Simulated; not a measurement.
# MgF2 (P4_2/mnm): Te_F, q = +1, part 2 of 2

How does the lattice of MgF2 (P4_2/mnm) respond to Te_F at charge +1, and which states lie at the filling edge? The model is a cell of 72 host atoms with 1 F taken out and 1 Te put in.

Plane-wave PAW DFT, PBEsol; relaxation and single points of a defect supercell at fixed charge in a uniform background.

So far: Set-up; Geometry, PBEsol.

## (2) Geometry, PBEsol (continued)

Level of this step: plane-wave PAW DFT, PBEsol; relaxation of all atoms of a defect supercell at fixed charge in a uniform background; PAW set soft_1.

Relaxation path (22 of 26):

```
step  energy less that of the first step (eV)  largest force component (eV/Å)
   1                                   0.0000                         14.0036
   2                                  -5.6736                          6.6196
   3                                  -8.7971                          2.0231
   5                                 -10.3819                          0.2661
   6                                 -10.4481                          0.1426
   7                                 -10.5196                          0.2757
   8                                 -10.5597                          0.3287
   9                                 -10.6076                          0.2130
  11                                 -10.7291                          0.2595
  12                                 -10.7696                          0.1365
  13                                 -10.7731                          0.2800
  14                                 -10.8017                          0.1502
  15                                 -10.8266                          0.1516
  16                                 -10.8437                          0.1979
  18                                 -11.1190                          0.4716
  19                                 -11.2961                          0.2891
  20                                 -11.4365                          0.3490
  21                                 -11.5567                          0.3777
  22                                 -11.6152                          0.1647
  24                                 -11.6260                          0.0602
  25                                 -11.6272                          0.0112
  26                                 -11.6272                          0.0112
```

Relaxation step 23 was tried and not accepted.

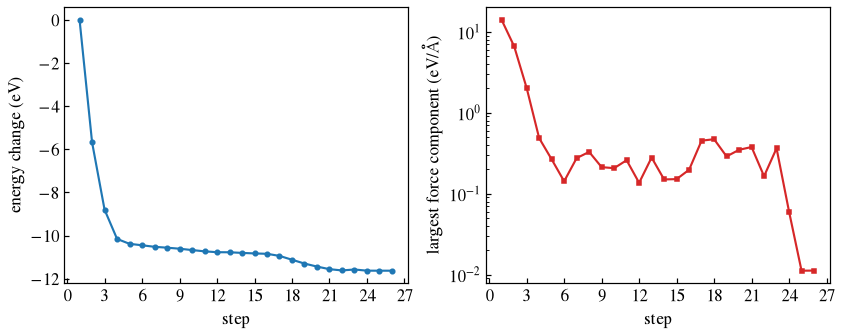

Energy and largest force along the relaxation.

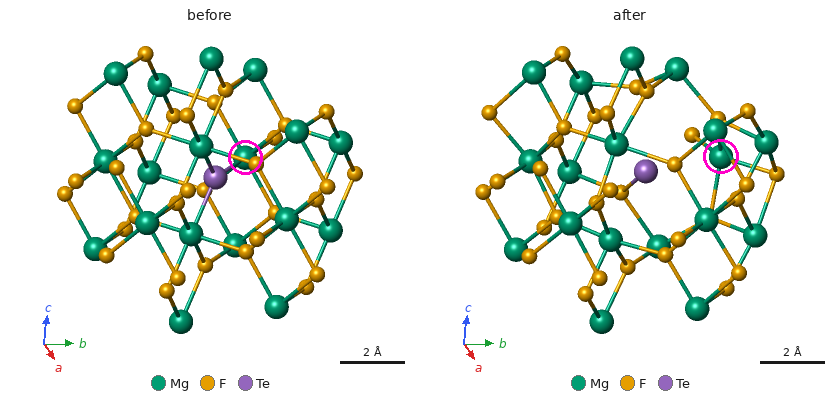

Before and after: the atoms that start within 5 Å of the centre. Mg25, which moves most, is ringed if it is among them.

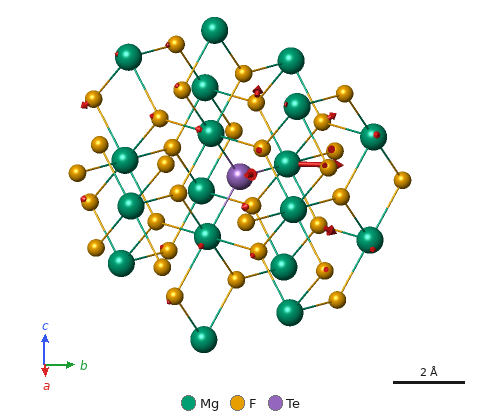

Displacements in the relaxation from the typed sites near the centre, scaled, the mean shift taken out; the longest in the cell stands for 1.74 Å.

The atoms that moved most (Å, from the sites as typed, ahead of the random displacement, the mean shift of all atoms taken out):

```
atom      dx      dy      dz  length
Mg25   0.143   1.738   0.041   1.745
Te28  -0.594   0.463  -0.081   0.758
 F27  -0.143   0.486  -0.264   0.572
 F35  -0.333   0.060   0.363   0.496
 F33   0.017   0.304   0.215   0.373
 F17   0.129  -0.277  -0.168   0.348
 F29   0.216  -0.249   0.013   0.330
Mg68   0.057  -0.253   0.099   0.278
```

The largest force component ends at 0.0112 eV/Å, within the tolerance of 0.02 eV/Å. The energy fell by 11.63 eV, counted from the randomly displaced start.

Neighbours of Te28 at the end:

```
atom  distance (Å)
 F29         2.096
Mg62         2.729
Mg25         2.768
 F33         2.832
Mg68         2.832
 F35         2.855
 F27         2.904
 F22         3.132
 F71         3.139
  F9         3.175
```

Among the atoms that came to bonding distance: F29–Te28 2.10 Å (from 2.82).

## (3) Single point on the relaxed structure

Defect states can disperse in a cell of this size, so the energy is taken again at a 2×2×2 shifted mesh, on the relaxed structure. This run also reports how far each state near the gap is spread.

The sampling is now a 2×2×2 shifted mesh.

qp1.point/input.yaml reads:

```yaml
crystal:
  checkpoint: "../qp1.relax.run"
  host: checkpoint
total_charge: 1
basis:
  ecutwfc: 420
  xc_grid: 2
hamiltonian:
  xc: pbesol
  pseudopotentials: { kind: paw, paw: { folder: soft_1 }, xc_functional: pbe }
kpoints:
  mp_grid: { grid: [2, 2, 2], shift: [0.5, 0.5, 0.5] }
scf:
  occupations: { method: fermi_dirac, width: 0.01 }
  max_iter: 60
output:
  forces: true
  eigenvalues: true
  charged_corrections:
    epsilon: [2.03, 2.03, 2.06]
    static_epsilon: [5.73, 5.73, 4.84]
    defect_position: [0.401731, 0.598269, 0.5]
  eigenstates: { localisation: true }
  populations: true
  band_densities: [{ bands: [v1, v1] }, { bands: [c1, c1] }]
  write_density: true
  write_potential: true
  volumetric_format: npy
  elf: true
checkpoint:
  read: "../qp1.relax.run"
  write: "../qp1.point.run"
  compress: false
  write_wavefunctions: false
  write_every: 100000
```

Launch:

```
> dft run input.yaml --threads 4 --pin off --max-ram 15073MiB --backend cpu --events-out ev --progress --plain --runs-dir out
```

Numbers of over 12 decimals in the logs are rounded to 6 here.

The log of the run:

```text
[...]
crystal.checkpoint: the structure is that of <dir>, a `relax` run, at its step 26: its result, under pbesol at a charge of 1 e; 72 atoms read, 0 with a starting moment; crystal.structure_sha256 for this input is
[...]
Crystal: 72 atoms, lattice volume = 791.292 Å³
Basis set: ecut = 420 eV, 15483 PW (Γ), exchange–correlation on 128×128×128 points (8 copies of the dense FFT grid, shifted against one another)
Bands: 364, of which v1, the nominal top of the filled ones, is band 292 counted from 1 (291 counted from 0)
Symmetry: 1 space group operations
[...]
k-points: 4 of 8 (time reversal used)
[...]
SCF iter   4: F=-90531.433876 eV  HF=-90531.433876 eV  |F-HF|=2.21e-9  |Δ(HF+E_count)|=   1.47e-8  Δρ=1.55e-6  dr2=1.65e-8  ethr=1.71e-11  ⟨swp⟩=13.0  Hψ=10569  notcnv=0
SCF 1 converged in 4 iterations: F = -90531.433876 eV  dr2 = 1.65e-8
[...]
SCF converged after 4 iterations
Free energy (F): -90531.433876 eV
[...]
Internal energy: -90531.433876 eV  (E = F + TS)
E sigma→0 (E₀):  -90531.433876 eV
Fermi energy:    6.588689 eV
[...]
--- Forces (eV/Å), atoms counted from 1 ---
  atom   1  Mg     0.00363853     0.00612815     0.00790398
  atom   2  Mg    -0.00373758    -0.00455684     0.00323730
  [... 6 atoms left out ...]
  atom   9  F     -0.00341190    -0.00331279    -0.00255230
  [... 5 atoms left out ...]
  atom  15  F     -0.00030795     0.00083960     0.00096256
  [... 12 atoms left out ...]
  atom  28  Te    -0.00102581     0.00260518    -0.00142528
  atom  29  F     -0.00098420     0.00034934     0.00035928
  [... 4 atoms left out ...]
  atom  34  F     -0.00406742     0.00018670    -0.00336417
  [... 13 atoms left out ...]
  atom  48  F     -0.00291156     0.00087471     0.00360867
  [... 13 atoms left out ...]
  atom  62  Mg    -0.00172962     0.00406089    -0.00072835
  [... 2 atoms left out ...]
  atom  65  F     -0.00221555    -0.00301867     0.00191988
  [... 2 atoms left out ...]
  atom  68  Mg     0.00395689     0.01093071    -0.00397225
  [... 2 atoms left out ...]
  atom  71  F     -0.00288725    -0.00420378    -0.00092180
  [... 1 atom left out ...]
  max |Σ_I F_I| component: 6.57e-5 eV/Å
[...]
F Makov-Payne    = n/a  (the rows are of the electrons' constant alone; dft place-levels tells what screens the charge)
[...]
--- Band table (eV) ---
[...]
[... further k-points left out ...]
--- Löwdin populations: 72 sites ---
  site symbol       q [e]
     0     Mg      8.3431
     1     Mg      8.3419
  [... 6 atoms left out ...]
     8      F      7.7695
  [... 5 atoms left out ...]
    14      F      7.7749
  [... 12 atoms left out ...]
    27     Te     15.9960
    28      F      7.5806
  [... 4 atoms left out ...]
    33      F      7.7665
  [... 13 atoms left out ...]
    47      F      7.7721
  [... 13 atoms left out ...]
    61     Mg      8.3974
  [... 2 atoms left out ...]
    64      F      7.7755
  [... 2 atoms left out ...]
    67     Mg      8.3768
  [... 2 atoms left out ...]
    70      F      7.7559
  [... 1 atom left out ...]
  spilling = 0.004320 (of n_electrons = 584.000000)
--- Band densities, each state counted as filled ---
  window                                       electrons  max residual (eV)  cut levels
  bands: [v1, v1]                               2.000000             2.6e-9           0
  bands: [c1, c1]                               2.000000             2.0e-4           0
```

Run time: 92 s. Hardware: 4 threads of Arm Neoverse V1, shared host; peak memory 4.9 GiB; 6.1 min of CPU time.

The column dr2 measures how far the density is from self-consistency, as an energy; F and HF (Harris–Foulkes) agree once it is small.

Under PBEsol at a 2×2×2 shifted mesh the largest force component on this structure is 0.01 eV/Å.

States next to the filling edge at the first k-point, on the run's own zero (eigenstates.tsv). The participation number counts the atoms that a state is spread over, of 72; bands count from 0.

```
spin  band  energy (eV)  occupation  participation  largest share on  share
both   286        2.462        2.00           14.7               F35   0.15
both   287        2.584        2.00           24.3                F3   0.10
both   288        2.950        2.00            2.3               F35   0.63
both   289        3.071        2.00            2.0               F35   0.70
both   290        5.299        2.00            3.3              Te28   0.53
both   291        6.092        2.00            2.7              Te28   0.59
both   292        7.083        0.00            3.1              Te28   0.53
both   293       10.220        0.00           65.0               F17   0.03
both   294       11.349        0.00           54.4               F11   0.04
both   295       11.467        0.00           55.3               F18   0.04
both   296       11.623        0.00           57.0               F45   0.04
```

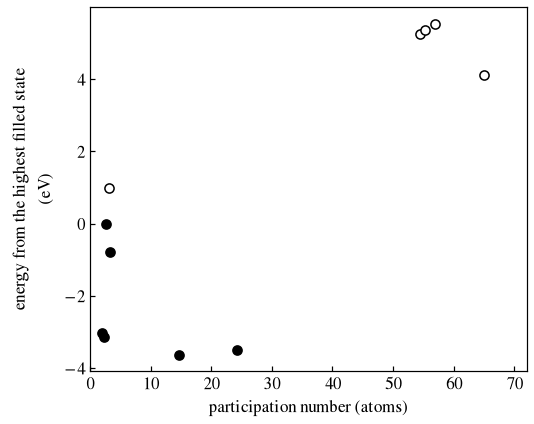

States next to the filling edge at the first k-point: energy against spread. Filled marks are occupied, open marks empty.

Under PBEsol at the first k-point of a 2×2×2 shifted mesh, the highest filled state is spread over 3 of 72 atoms, and the lowest empty one, 0.99 eV above it, is spread over 3 of 72 atoms.

Löwdin populations of the atoms near the centre, and their excess over far atoms of the same element, which can also hold differences between inequivalent host sites (the log counts sites from 0):

```
atom  distance from the centre (Å)  electrons  excess
Te28                          0.76     15.996       -
Mg62                          2.22      8.397   0.055
Mg68                          2.23      8.377   0.034
 F48                          2.61      7.772  -0.001
 F29                          2.61      7.581  -0.193
 F71                          2.62      7.756  -0.018
  F9                          2.86      7.769  -0.004
 F65                          2.92      7.775   0.002
```

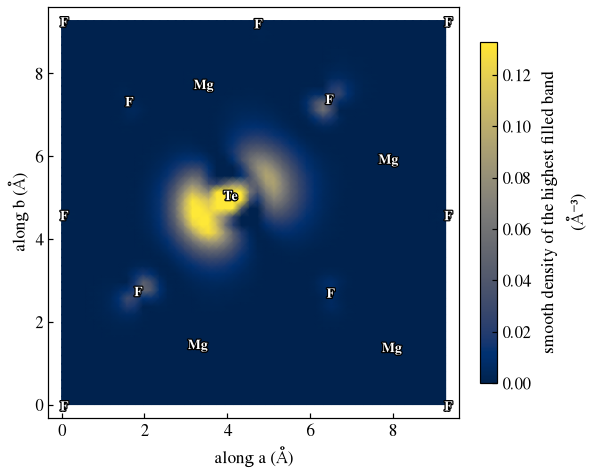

Smooth density of the highest filled band in the ab plane at fractional z = 0.500, through the centre, with atoms of Mg and F and Te within 0.45 Å of it.

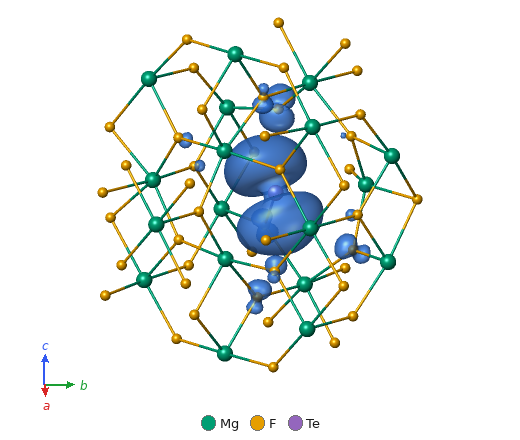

Surface of smooth density of the highest filled band = 0.04 Å⁻³, which holds about 70 % of the integral of its size. Atoms within 5.5 Å of the centre are drawn.

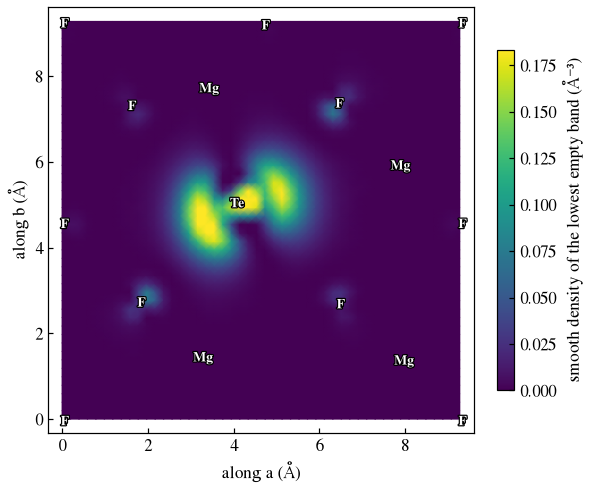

Smooth density of the lowest empty band in the ab plane at fractional z = 0.500, through the centre, with atoms of Mg and F and Te within 0.45 Å of it.

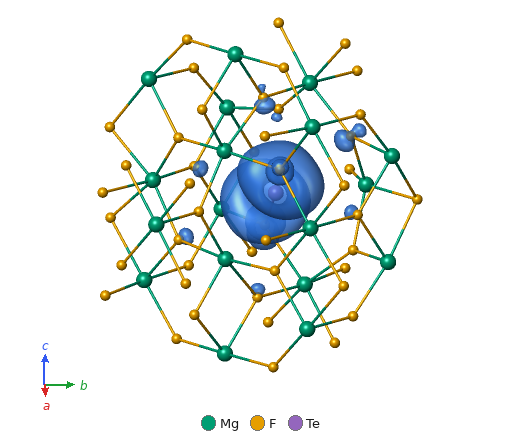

Surface of smooth density of the lowest empty band = 0.037 Å⁻³, which holds about 70 % of the integral of its size. Atoms within 5.5 Å of the centre are drawn.

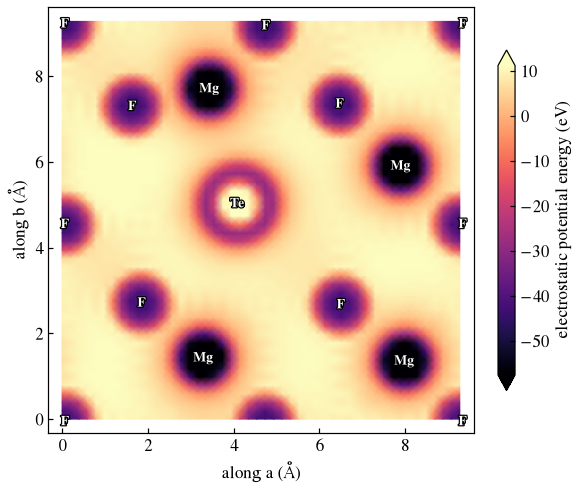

Electrostatic potential energy in the ab plane at fractional z = 0.500, through the centre, with atoms of Mg and F and Te within 0.45 Å of it. With pseudopotentials it is smooth inside the atoms' cores, unlike the true potential.

## (4) Results

| Property | Result |
| --- | --- |
| charge | +1 |
| total moment | none, the run has no spin polarisation |
| energy over the lowest state of this charge, uncorrected | 0.10 eV |
| energy gained in the first finished relaxation of this state as set up | 11.63 eV, from the randomly displaced start |
| largest displacement from the ideal sites | 1.74 Å |
| neighbours of Te28 | F 2.10, Mg 2.73, Mg 2.77, F 2.83, Mg 2.83, F 2.85, F 2.90 Å |
| move of Te28 off its site | 0.76 Å |
| highest filled state at the first k-point | spread over 3 of 72 atoms |
| lowest empty state at the first k-point | 0.99 eV above it, spread over 3 of 72 atoms |

What this shows: At charge +1 the cell relaxes by 11.63 eV from its start (a figure that depends in part on that start) in its first finished relaxation; after the last one (PBEsol) atoms stand up to 1.74 Å from the ideal sites; at the first k-point the highest filled state is spread over 3 of 72 atoms and the lowest empty one lies 0.99 eV above it. Another run of this charge, with another spin or start, lies 0.10 eV lower under PBEsol at a 2×2×2 shifted mesh, a margin that sampling or further relaxation can turn. The energy fell by 11.627 eV from the randomly displaced start; against the sites as typed, Mg25 ends farthest off, by 1.74 Å, once the mean shift is taken out. Te28 ends 0.76 Å from where it was put, so the defect's name tells the start alone. Limits: PBEsol makes the gap too small and tends to spread out bound carriers; spin–orbit coupling, which can matter with heavy atoms, is left out.

[Logs are printed without paths, hosts, clocks, repeated set-up lines and the standing remarks that a program may print on its own settings, such as how far it seeks lower states.]

[Hosts, paths, dates, database ids (printed as entryN), source tags and the programs' standing remarks are cut or masked in the printed files.]

[A defect's name tells the site on which it was built; relaxed atoms can leave that site.]

[For some hosts the program warned that the k-mesh of the response run may be too coarse for force constants and the static dielectric constant; such warnings are not shown here.]
